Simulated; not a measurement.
## Preparing CaC2 (C2/m) as a host crystal

Aim: the runs on the perfect crystal CaC2 (C2/m) that a defect calculation needs first.

Calculated with an electronic-structure code; plane-wave PAW DFT, PBEsol; relaxation of the defect-free supercell from random displacements, a test of the host's stability.

**1. The structure**

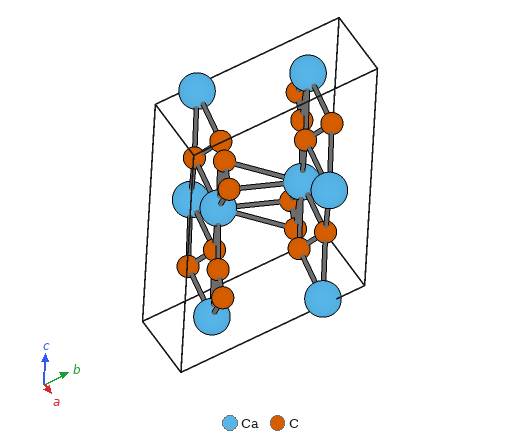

The cell as given, slightly off an axis (calcium blue, carbon orange).

**2. Defect free supercell relaxed from displaced atoms**

The input displaces the atoms at random before the relaxation, so that it can leave a symmetric saddle if there is one.

pristine.rattled/input.yaml reads:

```yaml
crystal:
  lattice:
    - [-2.1349123197, 3.7776556005, 7.0281282282]
    - [4.9358956587, 0.0, 7.0311905048]
    - [7.0708079783, 3.7776556005, 0.0030622766]
  atoms:
    - { symbol: Ca, position: [0.4770472502, 0.2763348097, 0.0229527498] }
    - { symbol: Ca, position: [0.4770472502, 0.2763348097, 0.5229527498] }
    - { symbol: Ca, position: [0.9770472502, 0.7763348097, 0.0229527498] }
    - { symbol: Ca, position: [0.9770472502, 0.7763348097, 0.5229527498] }
    - { symbol: Ca, position: [0.0229527498, 0.2236651903, 0.4770472502] }
    - { symbol: Ca, position: [0.0229527498, 0.2236651903, 0.9770472502] }
    - { symbol: Ca, position: [0.5229527498, 0.7236651903, 0.4770472502] }
    - { symbol: Ca, position: [0.5229527498, 0.7236651903, 0.9770472502] }
    - { symbol: C, position: [0.2425643765, 0.3228193968, 0.2574356235] }
    - { symbol: C, position: [0.2425643765, 0.3228193968, 0.7574356235] }
    - { symbol: C, position: [0.7425643765, 0.8228193968, 0.2574356235] }
    - { symbol: C, position: [0.7425643765, 0.8228193968, 0.7574356235] }
    - { symbol: C, position: [0.2574356235, 0.1771806032, 0.2425643765] }
    - { symbol: C, position: [0.2574356235, 0.1771806032, 0.7425643765] }
    - { symbol: C, position: [0.7574356235, 0.6771806032, 0.2425643765] }
    - { symbol: C, position: [0.7574356235, 0.6771806032, 0.7425643765] }
    - { symbol: C, position: [0.3040538467, 0.7549288738, 0.1959461533] }
    - { symbol: C, position: [0.3040538467, 0.7549288738, 0.6959461533] }
    - { symbol: C, position: [0.8040538467, 0.2549288738, 0.1959461533] }
    - { symbol: C, position: [0.8040538467, 0.2549288738, 0.6959461533] }
    - { symbol: C, position: [0.1959461533, 0.7450711262, 0.3040538467] }
    - { symbol: C, position: [0.1959461533, 0.7450711262, 0.8040538467] }
    - { symbol: C, position: [0.6959461533, 0.2450711262, 0.3040538467] }
    - { symbol: C, position: [0.6959461533, 0.2450711262, 0.8040538467] }
basis:
  ecutwfc: 420
  xc_grid: 2
hamiltonian:
  xc: pbesol
kpoints:
  mp_grid: { grid: [1, 1, 1] }
scf:
  occupations: { method: fermi_dirac, width: 0.01 }
  max_iter: 100
  lower_state_search: "off"
output:
  forces: true
relax:
  f_tol: 0.015
  max_steps: 120
  random_displacement: { amplitude: 0.06, seed: 68 }
checkpoint:
  write: "../pristine.rattled.run"
  compress: false
  write_wavefunctions: false
  write_every: 100000
```

Command:

```console
dft run input.yaml --threads 8 --pin off --max-ram 15073MiB --backend cpu --events-out ev --progress --plain --runs-dir out
```

Numbers of over 12 decimals in the logs are rounded to 6 here.

The log of the run:

```text
[... repeated set-up lines and file paths are left out, and long positions are rounded to six places ...]
Engine: dft, x86_64-unknown-linux-gnu
Pseudopotentials: kind: paw
Pseudopotential: Ca, paw, valence charge 10, recommended cutoff 420 eV (normal), Ca.paw
Pseudopotential: C, paw, valence charge 4, recommended cutoff 420 eV (normal), C.paw
Functional definition: PBEsol
  exchange = pbesol_x
  correlation = pbesol_c
Crystal: 24 atoms, lattice volume = 375.507 Å³
Basis set: ecut = 420 eV, 7349 PW (Γ), exchange–correlation on 120×120×108 points (8 copies of the dense FFT grid, shifted against one another)
Bands: 96, of which v1, the nominal top of the filled ones, is band 72 counted from 1 (71 counted from 0)
Symmetry: 1 space group operations
k-points: 1
Non-local potential: Ca, projectors of the file, l = 0: 3, l = 1: 2, l = 2: 2
Non-local potential: C, projectors of the file, l = 0: 2, l = 1: 2, l = 2: 1
PAW form: soft (Blöchl's): semilocal exchange-correlation on the pseudo side does not see the compensation charge
PAW frozen core: Ca, regenerated for the run's functional, and the local potential with it (the file was generated under x = pbe(κ = 0.804, μ = 0.219515), c = pbe(β = 0.066725))
PAW frozen core: C, regenerated for the run's functional, and the local potential with it (the file was generated under x = pbe(κ = 0.804, μ = 0.219515), c = pbe(β = 0.066725))
PAW one-centre angular grid: Ca, 110 points (default); XC on 64 Gauss nodes
PAW one-centre angular grid: C, 110 points (default); XC on 64 Gauss nodes
Initial density: superposition of atomic densities (neutral atoms: chi_scale 0, normalization atom), corrected by the library's trained network
Initial wavefunctions: pseudopotential atomic-orbital guess
Functional: x = pbesol(κ = 0.804, μ = 0.123457), c = pbesol(β = 0.046)
SCF iter   1: F=—  HF=-18293.919256 eV  |F-HF|=—  |Δ(HF+E_count)|=         —  Δρ=6.58e-3  dr2=1.16e-1  ethr=1.77e-3  ⟨swp⟩=7.0  Hψ=411  notcnv=0  defer=9
preconditioner: auto → Resta (q_TF=auto, 2.325 Å⁻¹)  ε∞=3.1  [insulator: Δε(μ)=2.117 eV  Ē_g=14.797 eV  σ=0.010 eV  W_gap=1.00  n_scr=72 (ndim 8)  ℏωp=21.7 eV  f_vac=0.000  D(μ)=0.00/eV (n_scr^D=0)  ε∞_Penn≈3.1]
SCF iter   2: F=—  HF=-18293.897331 eV  |F-HF|=—  |Δ(HF+E_count)|=   2.19e-2  Δρ=3.05e-3  dr2=2.58e-2  ethr=8.06e-5  ⟨swp⟩=2.0  Hψ=143  notcnv=0  defer=17
SCF iter   3: F=—  HF=-18293.894958 eV  |F-HF|=—  |Δ(HF+E_count)|=   2.37e-3  Δρ=5.60e-4  dr2=1.55e-3  ethr=1.79e-5  ⟨swp⟩=2.0  Hψ=122  notcnv=0  defer=17
SCF iter   4: F=—  HF=-18293.895533 eV  |F-HF|=—  |Δ(HF+E_count)|=   5.75e-4  Δρ=3.84e-4  dr2=8.82e-4  ethr=1.08e-6  ⟨swp⟩=2.0  Hψ=126  notcnv=0  defer=17
SCF iter   5: F=—  HF=-18293.895438 eV  |F-HF|=—  |Δ(HF+E_count)|=   9.43e-5  Δρ=1.01e-4  dr2=5.30e-5  ethr=6.13e-7  ⟨swp⟩=2.0  Hψ=114  notcnv=0  defer=17
SCF iter   6: F=—  HF=-18293.895441 eV  |F-HF|=—  |Δ(HF+E_count)|=   2.81e-6  Δρ=3.93e-5  dr2=5.96e-6  ethr=3.68e-8  ⟨swp⟩=2.0  Hψ=114  notcnv=0  defer=17
SCF iter   7: F=-18293.895443 eV  HF=-18293.895444 eV  |F-HF|=1.36e-6  |Δ(HF+E_count)|=   2.76e-6  Δρ=2.09e-5  dr2=2.31e-6  ethr=3.91e-9  ⟨swp⟩=4.0  Hψ=276  notcnv=0
SCF 1 converged in 7 iterations: F = -18293.895443 eV  dr2 = 2.31e-6
  greatest PAW one-centre occupation: 0.996 electrons in one spin orbital (limit 2), on the Ca atom at site 2 (counted from 0), in its partial waves of l = 0
relax step   1: F+E_penalty+E_count = -18293.89544264 eV  Δ(F+E_penalty+E_count) = +0.000e0 eV  max|allowed force component| = 1.760e0 eV/Å  Δτ_max = 0.0000 Å  (7 SCF iters, dr2 threshold 5.63e-6 eV, accepted)
[... the SCF cycles and remarks between the steps are left out from here to the last step ...]
relax step   2: F+E_penalty+E_count = -18294.07936528 eV  Δ(F+E_penalty+E_count) = -1.839e-1 eV  max|allowed force component| = 9.383e-1 eV/Å  Δτ_max = 0.1626 Å  (7 SCF iters, dr2 threshold 1.00e-4 eV, accepted)
relax step   3: F+E_penalty+E_count = -18294.17779544 eV  Δ(F+E_penalty+E_count) = -9.843e-2 eV  max|allowed force component| = 2.884e-2 eV/Å  Δτ_max = 0.0759 Å  (6 SCF iters, dr2 threshold 5.50e-5 eV, accepted)
relax step   4: F+E_penalty+E_count = -18294.17780198 eV  Δ(F+E_penalty+E_count) = -6.540e-6 eV  max|allowed force component| = 2.858e-2 eV/Å  Δτ_max = 0.0000 Å  (5 SCF iters, accepted)
SCF iter   1: F=—  HF=-18294.178921 eV  |F-HF|=—  |Δ(HF+E_count)|=         —  Δρ=1.17e-3  dr2=2.98e-3  ethr=2.33e-5  ⟨swp⟩=3.0  Hψ=175  notcnv=0  defer=16
SCF iter   2: F=—  HF=-18294.178294 eV  |F-HF|=—  |Δ(HF+E_count)|=   6.26e-4  Δρ=5.54e-4  dr2=6.39e-4  ethr=2.07e-6  ⟨swp⟩=2.0  Hψ=150  notcnv=0  defer=16
SCF iter   3: F=—  HF=-18294.178199 eV  |F-HF|=—  |Δ(HF+E_count)|=   9.59e-5  Δρ=2.07e-4  dr2=2.37e-4  ethr=4.44e-7  ⟨swp⟩=2.0  Hψ=120  notcnv=0  defer=16
SCF iter   4: F=—  HF=-18294.178163 eV  |F-HF|=—  |Δ(HF+E_count)|=   3.57e-5  Δρ=4.65e-5  dr2=6.36e-6  ethr=1.65e-7  ⟨swp⟩=2.0  Hψ=117  notcnv=0  defer=16
SCF iter   5: F=—  HF=-18294.178605 eV  |F-HF|=—  |Δ(HF+E_count)|=   4.42e-4  Δρ=1.73e-5  dr2=1.70e-6  ethr=4.42e-9  ⟨swp⟩=2.0  Hψ=112  notcnv=0  defer=16
SCF iter   6: F=—  HF=-18294.178605 eV  |F-HF|=—  |Δ(HF+E_count)|=   1.60e-7  Δρ=6.30e-6  dr2=1.76e-7  ethr=1.18e-9  ⟨swp⟩=2.0  Hψ=116  notcnv=0  defer=16
SCF iter   7: F=-18294.178605 eV  HF=-18294.178605 eV  |F-HF|=5.29e-9  |Δ(HF+E_count)|=   1.50e-8  Δρ=2.05e-6  dr2=1.50e-8  ethr=6.94e-11  ⟨swp⟩=4.0  Hψ=271  notcnv=0
SCF 5 converged in 7 iterations: F = -18294.178605 eV  dr2 = 1.50e-8
relax step   5: F+E_penalty+E_count = -18294.17860475 eV  Δ(F+E_penalty+E_count) = -8.028e-4 eV  max|allowed force component| = 5.049e-3 eV/Å  Δτ_max = 0.0101 Å  (7 SCF iters, accepted)
SCF converged after 7 iterations
Free energy (F): -18294.178605 eV
Harris-Foulkes:  -18294.178605 eV  (|F-HF|=5.29e-9)
Internal energy: -18294.178605 eV  (E = F + TS)
E sigma→0 (E₀):  -18294.178605 eV
Fermi energy:    5.476628 eV
--- Per-component energies (eV) ---
  E_band       = -1185.877409
  E_kinetic    = 3609.056163
  E_local      = -7637.952571  (includes V_loc(G=0)·N_el)
  E_nonlocal   = 967.978254
  E_hartree    = 2394.275929
  E_xc         = -1837.610695
  E_vxc        = -2294.623222  (∫ρ·V_xc dr)
  E_paw        = -8213.786960  (= ΣΔE_a)
  E_vpaw       = -618.887974  (= ΣTr[D̂ρ^β])
  E_aug_tail   = 0.000065  (compensation charges beyond the density's cutoff)
  E_ewald      = -7577.426753
  E_core_change = 1.287963  (= ΣΔE_core)
  E_smearing   = -0.000000  (= −TS)
  E_closure    = -0.000000  (closes the sum)
  Σ components = -18294.178605   (vs F -18294.178605, Δ=0.00e0)
--- Forces (eV/Å), atoms counted from 1 ---
  atom   1  Ca    -0.00165161    -0.00059164     0.00423185
  atom   2  Ca    -0.00179745     0.00011527     0.00338645
  atom   3  Ca    -0.00152468    -0.00052025     0.00340228
  atom   4  Ca    -0.00124600     0.00049164     0.00354189
  atom   5  Ca     0.00093576     0.00003988    -0.00382992
  atom   6  Ca     0.00129479     0.00029691    -0.00297542
  atom   7  Ca     0.00162116     0.00023069    -0.00367574
  atom   8  Ca     0.00133025    -0.00002855    -0.00351282
  atom   9  C     -0.00154796     0.00048950    -0.00174083
  atom  10  C     -0.00149269    -0.00017935    -0.00165817
  atom  11  C     -0.00241280    -0.00014669    -0.00138677
  atom  12  C     -0.00151007     0.00021936    -0.00246526
  atom  13  C      0.00233065     0.00031773     0.00181752
  atom  14  C      0.00163473    -0.00052315     0.00243151
  atom  15  C      0.00205698    -0.00007890     0.00181745
  atom  16  C      0.00159205    -0.00020963     0.00165880
  atom  17  C     -0.00100980    -0.00105793     0.00412981
  atom  18  C     -0.00262485    -0.00002375     0.00381726
  atom  19  C     -0.00164162    -0.00037839     0.00463547
  atom  20  C     -0.00104296     0.00072152     0.00444395
  atom  21  C      0.00139978     0.00083171    -0.00405702
  atom  22  C      0.00189536    -0.00040489    -0.00460820
  atom  23  C      0.00239111     0.00082836    -0.00439877
  atom  24  C      0.00103442    -0.00043953    -0.00505059
  max |Σ_I F_I| component: 4.53e-5 eV/Å
--- Relaxed structure (5 steps of the walk, 5 accepted, 0 SCFs on fresh bases) ---
  F+E_penalty+E_count = -18294.17860475 eV   max|allowed force component| = 5.049e-3 eV/Å
  atoms:
    - { symbol: Ca, position: [0.474896, 0.276780, 0.026812] }
    - { symbol: Ca, position: [0.474887, 0.276932, 0.526722] }
    - { symbol: Ca, position: [0.974903, 0.776807, 0.026773] }
    - { symbol: Ca, position: [0.974900, 0.776907, 0.526727] }
    - { symbol: Ca, position: [0.028322, 0.221012, 0.473353] }
    - { symbol: Ca, position: [0.028302, 0.220893, 0.973382] }
    - { symbol: Ca, position: [0.528319, 0.721035, 0.473348] }
    - { symbol: Ca, position: [0.528376, 0.720880, 0.973405] }
    - { symbol: C, position: [0.244461, 0.321604, 0.257208] }
    - { symbol: C, position: [0.244496, 0.321636, 0.757116] }
    - { symbol: C, position: [0.744481, 0.821574, 0.257274] }
    - { symbol: C, position: [0.744471, 0.821709, 0.757082] }
    - { symbol: C, position: [0.258692, 0.176246, 0.242852] }
    - { symbol: C, position: [0.258770, 0.176092, 0.743059] }
    - { symbol: C, position: [0.758771, 0.676202, 0.242899] }
    - { symbol: C, position: [0.758791, 0.676151, 0.743015] }
    - { symbol: C, position: [0.305050, 0.759561, 0.196930] }
    - { symbol: C, position: [0.304842, 0.759822, 0.696763] }
    - { symbol: C, position: [0.804982, 0.259623, 0.196885] }
    - { symbol: C, position: [0.804768, 0.259811, 0.696674] }
    - { symbol: C, position: [0.198226, 0.738216, 0.303194] }
    - { symbol: C, position: [0.198416, 0.738011, 0.803399] }
    - { symbol: C, position: [0.698242, 0.238159, 0.303220] }
    - { symbol: C, position: [0.698409, 0.238065, 0.803422] }
```

It took 4.7 s on 8 threads of AMD EPYC 7R43, shared host; peak memory 0.54 GiB.

Relaxation path:

| step | energy less that of the first step (eV) | largest force component (eV/Å) |
| --- | --- | --- |
| 1 | 0.0000 | 1.7602 |
| 2 | -0.1839 | 0.9383 |
| 3 | -0.2824 | 0.0288 |
| 4 | -0.2824 | 0.0286 |
| 5 | -0.2832 | 0.0050 |

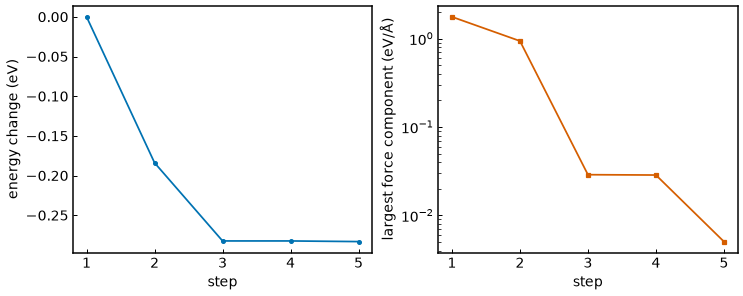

Energy and largest force along the relaxation.

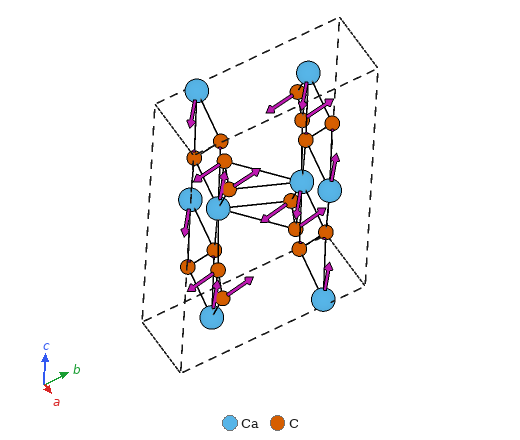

Displacements in the relaxation from the typed sites, exaggerated, the mean shift taken out; the longest in the cell stands for 0.05 Å.

The atoms that moved most (Å, from the sites as typed, ahead of the random displacement, the mean shift of all atoms taken out):

| atom | dx | dy | dz | length |
| --- | --- | --- | --- | --- |
| C18 | 0.037 | 0.000 | 0.036 | 0.052 |
| C23 | -0.037 | -0.001 | -0.036 | 0.051 |
| C22 | -0.036 | 0.001 | -0.036 | 0.051 |
| C21 | -0.036 | -0.001 | -0.036 | 0.051 |
| C19 | 0.036 | 0.001 | 0.036 | 0.051 |
| C17 | 0.036 | 0.001 | 0.036 | 0.051 |
| C20 | 0.036 | -0.001 | 0.036 | 0.051 |
| C24 | -0.036 | 0.001 | -0.036 | 0.051 |

The relaxed structure:

```
Ca C
1.0
    -2.13491    3.77766    7.02813
     4.93590    0.00000    7.03119
     7.07081    3.77766    0.00306
Ca C
8 16
Cartesian
  0.5419 1.8953 5.2838
  4.0774 3.7837 5.2863
  1.9422 3.7840 12.3137
  5.4778 5.6726 12.3159
  4.3774 1.8952 1.7545
  7.9125 3.7840 1.7550
  5.7780 3.7840 8.7843
  9.3129 5.6732 8.7851
  2.8842 1.8951 3.9801
  6.4190 3.7837 3.9822
  4.2849 3.7843 11.0097
  7.8197 5.6724 11.0121
  2.0348 1.8947 3.0581
  5.5708 3.7846 3.0591
  3.4353 3.7840 10.0880
  6.9712 5.6733 10.0893
  4.4903 1.8963 7.4851
  8.0263 3.7837 7.4871
  0.9550 3.7847 7.4836
  4.4903 5.6719 7.4849
  5.3644 1.8942 6.5846
  8.8998 3.7845 6.5861
  1.8288 3.7832 6.5828
  5.3649 5.6734 6.5849
```

The relaxation ends 12 meV an atom lower than the displaced start, with a largest force component of 0.0050 eV/Å.

**3. Results**

```json
{"symmetric supercell less the displaced and relaxed one": "0.000 eV"}
```

**Reading.** The energy fell by 0.283 eV from the randomly displaced start; against the sites as typed, C18 ends farthest off, by 0.05 Å, once the mean shift is taken out. The displaced cell ends within 0.01 eV of the symmetric one, so no lower structure shows in this supercell. All at zero temperature.

[Logs are printed without paths, hosts, clocks, repeated set-up lines and the standing remarks that a program may print on its own settings, such as how far it seeks lower states.]

[Hosts, paths, dates, database ids (printed as entryN), source tags and the programs' standing remarks are cut or masked in the printed files.]

[Runs of the host that timed out are not shown.]

[For some hosts the program warned that the k-mesh of the response run may be too coarse for force constants and the static dielectric constant; such warnings are not always shown.]
